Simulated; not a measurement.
## Single-point calculation, with input and output: Si4O7

System: Si4O7 (defect cell, 11 atoms in the cell).
Method: DFT PBE, scalar-relativistic, plane waves, PAW, PAW set soft_1, no spin polarisation.

The structure derives from a Materials Project entry. Figures and captions count atoms from 1; the log counts them from 0 in places.

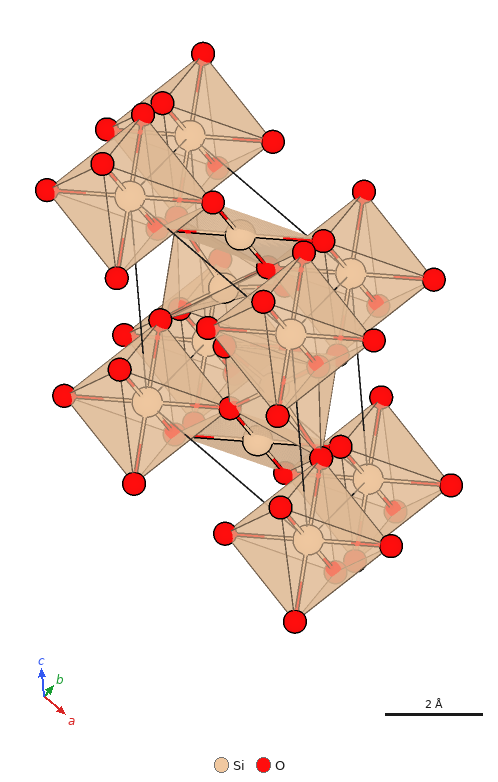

**Figure 1.** The input geometry (polyhedral view of the cell of the calculation, seen slightly off an axis; polyhedra are completed across the faces of the cell).

## The input
```yaml
crystal:
  lattice:
    - [0.0, 4.2357990674, -2.6899428419]
    - [0.0, -4.2357990674, -2.6899428419]
    - [-4.2357990674, 0.0, 2.6899428419]
  atoms:
    - { symbol: Si, position: [0.25, 0.75, 0.5] }
    - { symbol: Si, position: [0.75, 0.25, 0.5] }
    - { symbol: Si, position: [0.0, 0.0, 1.0] }
    - { symbol: Si, position: [0.5, 0.5, 1.0] }
    - { symbol: O, position: [1.0, 0.3069827092, 0.3069827092] }
    - { symbol: O, position: [0.5569827092, 0.75, 0.8069827092] }
    - { symbol: O, position: [0.0569827092, 0.25, 0.8069827092] }
    - { symbol: O, position: [0.0, 0.6930172908, 0.6930172908] }
    - { symbol: O, position: [0.5166935865, 0.0772069163, 0.5939005028] }
    - { symbol: O, position: [0.9430172908, 0.75, 0.1930172908] }
    - { symbol: O, position: [0.4430172908, 0.25, 0.1930172908] }
basis:
  ecutwfc: 420
kpoints:
  mp_grid: { grid: [6, 6, 6] }
hamiltonian:
  xc: pbe
  pseudopotentials: { kind: paw, paw: { folder: soft_1 } }
scf:
  occupations: { method: gaussian, width: 0.05 }
output:
  forces: true
  stress: true
  eigenvalues: true
  write_density: true
  write_potential: true
  elf: true
  volumetric_format: npy
```

Launch command:
```bash
dft run input.yaml --threads 4 --pin off --max-ram 8192MiB --backend cpu --events-out ev --progress --plain --runs-dir out
```

## Output
```
Engine: dft, aarch64-unknown-linux-gnu
Pseudopotentials: kind: paw
Pseudopotential: Si, paw, valence charge 4, recommended cutoff 420 eV (normal), [file]
Pseudopotential: O, paw, valence charge 6, recommended cutoff 420 eV (normal), [file]
Functional definition: PBE
  parameter kappa = 0.804
  parameter beta = 0.06672455060314922
  exchange = pbe_x(kappa = kappa, mu = beta*pi^2/3)
  correlation = pbe_c(beta = beta)
Crystal: 11 atoms, lattice volume = 96.526 Å³
Basis set: ecut = 420 eV, 1913 PW (Γ), exchange–correlation on 72×72×72 points (8 copies of the dense FFT grid, shifted against one another)
Bands: 40, of which v1, the nominal top of the filled ones, is band 29 counted from 1 (28 counted from 0)
Symmetry: 2 space group operations
Space group: Cm (ITA 8), of the structure as read, at distance tolerance 4.6e-5 Å
k-points: 68 of 216 (time reversal used)
Non-local potential: Si, projectors of the file, l = 0: 2, l = 1: 2, l = 2: 1
Non-local potential: O, projectors of the file, l = 0: 2, l = 1: 2, l = 2: 1
PAW form: soft (Blöchl's): semilocal exchange-correlation on the pseudo side does not see the compensation charge
PAW one-centre angular grid: Si, 110 points (default); XC on 64 Gauss nodes
PAW one-centre angular grid: O, 110 points (default); XC on 64 Gauss nodes
Initial density: superposition of atomic densities (chi_scale 0.1, normalization cell, long waves kept (reshape's long-wave potential 0.03 eV rms))
Initial wavefunctions: pseudopotential atomic-orbital guess
Functional: x = pbe(κ = 0.804, μ = 0.2195149727645171), c = pbe(β = 0.06672455060314922)
SCF iter   1: F=—  HF=-6522.492438 eV  |F-HF|=—  |Δ(HF+E_count)|=         —  Δρ=1.46e-1  dr2=1.70e1  ethr=3.10e-3  ⟨swp⟩=6.8  Hψ=13633  notcnv=0  defer=63
preconditioner: auto → Resta (q_TF=auto, 2.506 Å⁻¹)  ε∞=3.5  [insulator: Δε(μ)=1.194 eV  Ē_g=18.120 eV  σ=0.050 eV  W_gap=1.00  n_scr=18 (ndim 8)  ℏωp=28.8 eV  f_vac=0.000  D(μ)=0.00/eV (n_scr^D=0)  ε∞_Penn≈3.5]
SCF iter   2: F=—  HF=-6517.882712 eV  |F-HF|=—  |Δ(HF+E_count)|=    4.61e0  Δρ=4.61e-2  dr2=1.13e0  ethr=3.10e-3  ⟨swp⟩=3.1  Hψ=6047  notcnv=0  defer=345
SCF iter   3: F=—  HF=-6517.771809 eV  |F-HF|=—  |Δ(HF+E_count)|=   1.11e-1  Δρ=2.19e-2  dr2=2.39e-1  ethr=1.95e-3  ⟨swp⟩=2.1  Hψ=3671  notcnv=0  defer=347
SCF iter   4: F=—  HF=-6517.785672 eV  |F-HF|=—  |Δ(HF+E_count)|=   1.39e-2  Δρ=4.78e-3  dr2=1.44e-2  ethr=4.12e-4  ⟨swp⟩=3.3  Hψ=4738  notcnv=0  defer=347
SCF iter   5: F=—  HF=-6517.785754 eV  |F-HF|=—  |Δ(HF+E_count)|=   8.22e-5  Δρ=1.56e-3  dr2=1.80e-3  ethr=2.48e-5  ⟨swp⟩=2.0  Hψ=4743  notcnv=0  defer=347
SCF iter   6: F=—  HF=-6517.786298 eV  |F-HF|=—  |Δ(HF+E_count)|=   5.44e-4  Δρ=4.49e-4  dr2=1.70e-4  ethr=3.10e-6  ⟨swp⟩=2.1  Hψ=3866  notcnv=0  defer=347
SCF iter   7: F=—  HF=-6517.786402 eV  |F-HF|=—  |Δ(HF+E_count)|=   1.04e-4  Δρ=2.53e-4  dr2=4.58e-5  ethr=2.94e-7  ⟨swp⟩=2.0  Hψ=4338  notcnv=0  defer=347
SCF iter   8: F=—  HF=-6517.786297 eV  |F-HF|=—  |Δ(HF+E_count)|=   1.04e-4  Δρ=4.12e-5  dr2=1.45e-6  ethr=7.89e-8  ⟨swp⟩=2.0  Hψ=4180  notcnv=0  defer=347
SCF iter   9: F=—  HF=-6517.786298 eV  |F-HF|=—  |Δ(HF+E_count)|=   7.67e-7  Δρ=1.26e-5  dr2=1.38e-7  ethr=2.50e-9  ⟨swp⟩=2.0  Hψ=3860  notcnv=0  defer=347
SCF iter  10: F=-6517.786298 eV  HF=-6517.786298 eV  |F-HF|=9.32e-9  |Δ(HF+E_count)|=   7.37e-8  Δρ=5.89e-6  dr2=2.36e-8  ethr=1.72e-10  ⟨swp⟩=18.6  Hψ=23431  notcnv=0
SCF 1 converged in 10 iterations: F = -6517.786298 eV  dr2 = 2.36e-8
  greatest PAW one-centre occupation: 0.900 electrons in one spin orbital (limit 2), on the O atom at site 8 (counted from 0), in its partial waves of l = 0
```

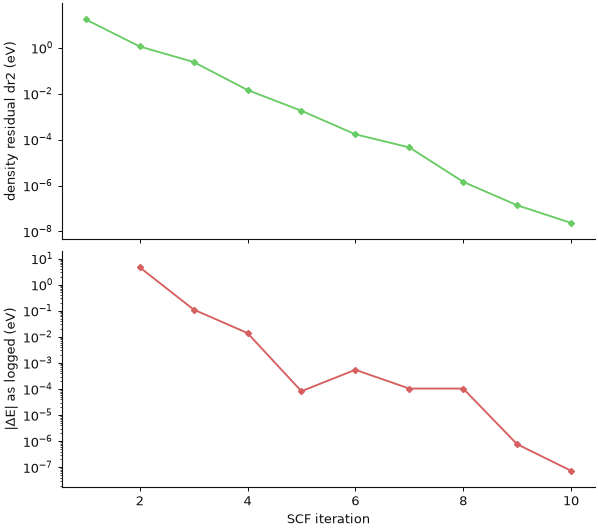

**Figure 2.** Convergence of the self-consistent field: density residual dr2 and size of the energy change against the SCF iteration. The residual falls at every step.

```
SCF converged after 10 iterations
Free energy (F): -6517.786298 eV
Harris-Foulkes:  -6517.786298 eV  (|F-HF|=9.32e-9)
Internal energy: -6517.786298 eV  (E = F + TS)
E sigma→0 (E₀):  -6517.786298 eV
Fermi energy:    12.945821 eV
--- Per-component energies (eV) ---
  E_band       = 38.613021
  E_kinetic    = 1402.953266
  E_local      = -2501.981332  (includes V_loc(G=0)·N_el)
  E_nonlocal   = 453.121440
  E_hartree    = 925.774916
  E_xc         = -737.710486
  E_vxc        = -846.080875  (∫ρ·V_xc dr)
  E_paw        = -3193.905782  (= ΣΔE_a)
  E_vpaw       = -320.955624  (= ΣTr[D̂ρ^β])
  E_aug_tail   = 0.005686  (compensation charges beyond the density's cutoff)
  E_ewald      = -2866.044006
  E_smearing   = -0.000000  (= −TS)
  E_closure    = 0.000000  (closes the sum)
  Σ components = -6517.786298   (vs F -6517.786298, Δ=0.00e0)
--- Forces (eV/Å), atoms counted from 1 ---
  atom   1  Si     4.71048342     3.79107566    11.02444700
  atom   2  Si     4.71048342     3.79107566   -11.02444700
  atom   3  Si    -0.09932454    -0.24489690     0.00000000
  atom   4  Si    -3.26857556    -3.44770540     0.00000000
  atom   5  O      0.14239331     0.13602285     0.00000000
  atom   6  O      0.70084745     1.06167908     0.32360507
  atom   7  O      0.70084745     1.06167908    -0.32360507
  atom   8  O     -0.09013114    -0.09998771     0.00000000
  atom   9  O     -8.04583214    -8.14737916     0.00000000
  atom  10  O      0.26941263     1.04922000    -0.38191216
  atom  11  O      0.26941263     1.04922000     0.38191216
  max |Σ_I F_I| component: 1.69e-5 eV/Å
--- Stress (GPa, compression-positive) ---
        9.552550      -0.052137       0.000000
       -0.052133       8.283299       0.000000
        0.000000       0.000000      55.436925
  P = ⅓ Tr σ = 24.4243 GPa (244.243 kbar)
--- Band table (eV; the first three rows and the last of 68) ---
  k-point 0: bands = ["-13.6399", "-11.7809", "-10.2995", "-9.8404", "-9.7314", "-9.4961", "-9.1511", "-2.3831", "-1.5599", "0.4799", "1.0683", "1.4940", "2.2362", "2.6601", "2.9175", "3.3327", "3.8759", "4.2163", "4.3254", "4.7388", "5.7390", "6.0386", "6.3226", "6.9548", "7.0025", "7.5217", "7.8846", "8.4539", "10.4838", "13.4810", "15.1580", "15.5411", "16.1068", "17.7578", "17.8175", "18.3516", "19.8209", "20.5453", "20.5621", "20.7812"]
  k-point 1: bands = ["-13.5697", "-11.7795", "-10.3090", "-10.2865", "-9.5911", "-9.3145", "-9.1719", "-2.2221", "-1.3443", "0.1707", "1.3737", "1.5289", "2.0533", "2.7549", "2.8466", "3.1510", "3.6989", "4.1754", "4.7365", "5.1382", "5.7475", "6.1140", "6.1198", "6.6229", "6.8388", "7.4412", "7.6542", "8.2733", "10.9016", "13.4643", "15.3986", "15.7748", "16.1754", "17.6772", "17.8227", "18.2342", "19.5900", "20.2483", "20.5660", "20.6991"]
  k-point 2: bands = ["-13.4104", "-11.7558", "-10.8283", "-10.3280", "-9.4438", "-9.2125", "-9.2061", "-1.8549", "-0.7746", "-0.1955", "1.1368", "1.5286", "2.0081", "2.6799", "2.7228", "3.4409", "3.7634", "4.5364", "5.1768", "5.2264", "5.6891", "5.8011", "5.9180", "6.1183", "6.6448", "7.3115", "7.4482", "7.8409", "11.5833", "13.4753", "15.9885", "16.3253", "16.3814", "17.4457", "17.7612", "18.1572", "19.3653", "19.4355", "20.1144", "20.1945"]
  k-point 67: bands = ["-13.2436", "-11.3080", "-10.9480", "-10.5782", "-10.0318", "-9.6049", "-8.9492", "-1.8596", "-0.1827", "1.0769", "1.7207", "1.8593", "2.1665", "2.2595", "2.8902", "3.4621", "3.7711", "3.8482", "4.6159", "5.2327", "5.6008", "5.9046", "5.9465", "6.1756", "6.4182", "6.4953", "6.7605", "7.0100", "12.5129", "14.0304", "15.2039", "15.6812", "16.9395", "17.5928", "17.7092", "18.4460", "18.7819", "19.9123", "20.3413", "21.1928"]
```

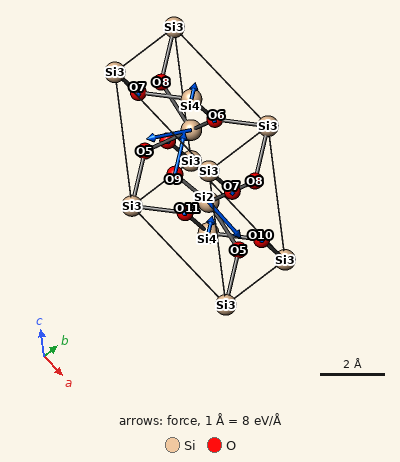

**Figure 3.** Forces on the atoms as blue arrows (ball-and-stick view of the cell of the calculation, seen slightly off an axis; atoms are numbered from 1 in the order of the input); the smallest are left out. The largest act on Si1, Si2 (12.57 eV/Å); O9 (11.45 eV/Å); Si4 (4.75 eV/Å). The geometry is not a stationary point of this energy.

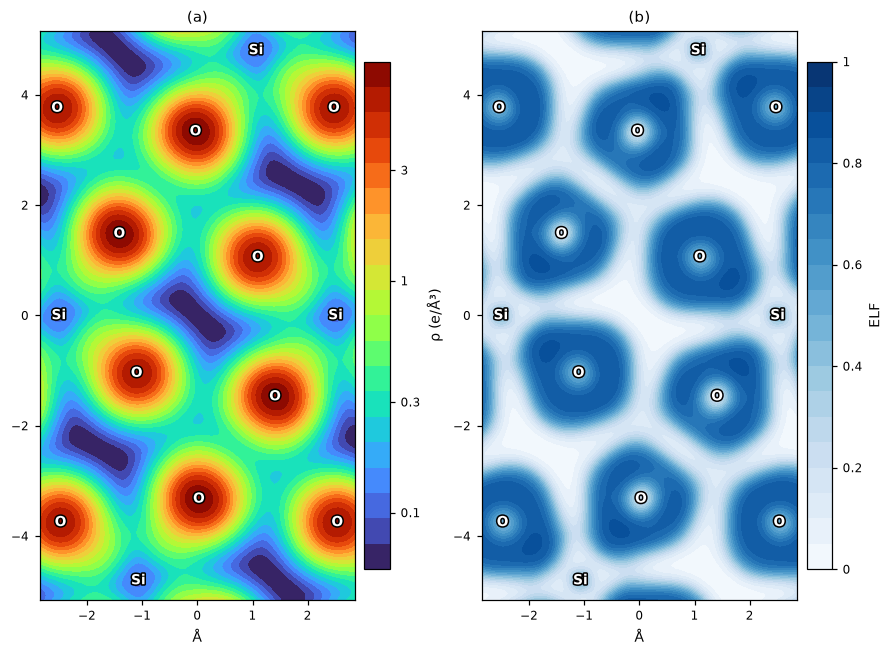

**Figure 4.** (a) valence electron density; (b) ELF on the (100) plane of the calculation cell. Away from the nuclei the density in this plane falls to 0.06 e/Å³ at its lowest. The fields are those of the smooth PAW valence density.

## Key numbers

```json
{"quantity": "outcome", "value": "converged"}
{"quantity": "electrons treated", "value": "58"}
{"quantity": "free energy", "value": "−6517.7863 eV"}
{"quantity": "Fermi energy", "value": "12.946 eV"}
{"quantity": "gap on the k-point mesh", "value": "0.59 eV"}
{"quantity": "pressure", "value": "24.42 GPa"}
{"quantity": "largest force (length of the vector)", "value": "12.574 eV/Å"}
{"quantity": "hardware", "value": "4 threads of Arm Neoverse V1, 24 GiB of memory available, shared host"}
{"quantity": "wall time", "value": "12 s (CPU time 46 s)"}
{"quantity": "peak memory", "value": "0.49 GiB"}
```
